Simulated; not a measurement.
# O_i in Al₂O₃: formation energy and charge states

An O interstitial, placed in a void with 8 neighbours (O_i) in Al₂O₃ (R3̄c), in a supercell of 80 atoms. The total energies were computed with r²SCAN, at geometries from PBEsol. Zero on the horizontal axis is the valence edge.

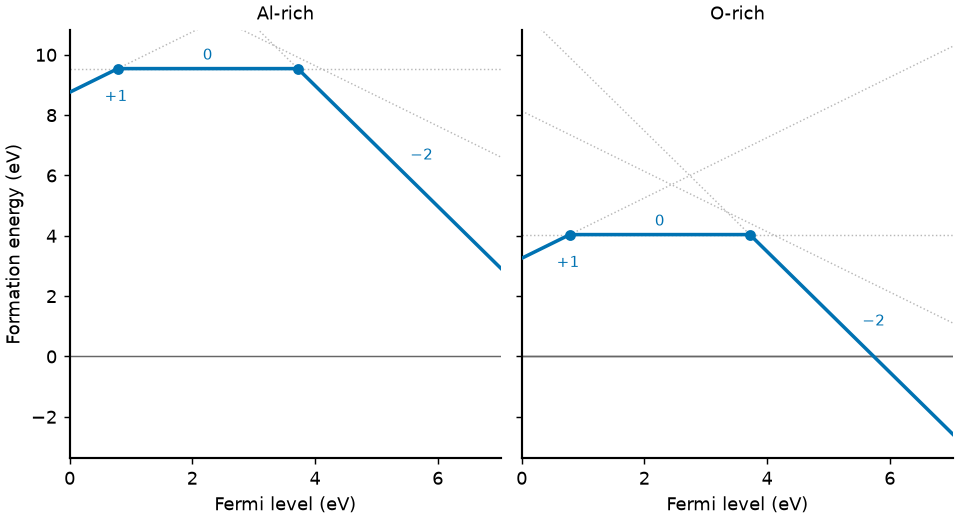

From the valence edge to the conduction edge the lowest charge state goes +1 → 0 → −2. The transition levels are ε(+1/0) = 0.79 eV and ε(0/−2) = 3.72 eV, counted from the valence edge. −1 is never the lowest state: the defect goes from 0 straight to −2, which is called negative-U behaviour. Going from Al-rich to O-rich conditions lowers all formation energies by 5.50 eV and leaves the transition levels where they are. Dotted lines continue the other charge states. Under O-rich conditions the energy falls below zero for some positions of the Fermi level, where the crystal would take up the defect by itself. Each limit is set by that element alone; where another compound of these elements is stable, the true range is narrower. Charge states from +1 to −2 were run. Only this site was run; in some charge states another one may be lower. The corrections for finite cell size reach 1.12 eV. The gap is 7.03 eV in r²SCAN, as a rule still less than the measured one.

Wall times in the study that this comes from, which may hold more runs than are used here, all on 4 threads of Intel Xeon Platinum 8259CL at 2.50GHz (Skylake/Cascade Lake), shared host:

| run | level | formula | atoms | charge | k-mesh | cutoff | wall time |
| --- | --- | --- | --- | --- | --- | --- | --- |
| SCF | r2SCAN | Al32O49 | 81 | -2 | 1×1×1 | 500 eV | 26 s |
| SCF and fields at the nuclei | r2SCAN, spin-polarised | Al32O49 | 81 | -2 | 1×1×1 | 500 eV | 73 s |
| SCF and fields at the nuclei | r2SCAN, spin-polarised | Al32O49 | 81 | -1 | 1×1×1 | 500 eV | 75 s |
| SCF | r2SCAN | Al32O49 | 81 | 0 | 1×1×1 | 500 eV | 27 s |
| SCF and fields at the nuclei | r2SCAN, spin-polarised | Al32O49 | 81 | 0 | 1×1×1 | 500 eV | 75 s |
| SCF and fields at the nuclei | r2SCAN, spin-polarised | Al32O49 | 81 | +1 | 1×1×1 | 500 eV | 80 s |
| SCF | r2SCAN | Al2O3 | 80 | 0 | 1×1×1 | 500 eV | 19 s |
| SCF and bands | r2SCAN | Al2O3 | 10 | 0 | 7×7×7 | 500 eV | 8.6 s |
| place-levels (post-processing) | r2SCAN | Al32O49 | 81 | 0 | – | – | 0.68 s |

Each time is that of one step. Some steps read the files of earlier runs, which need not all be listed here.
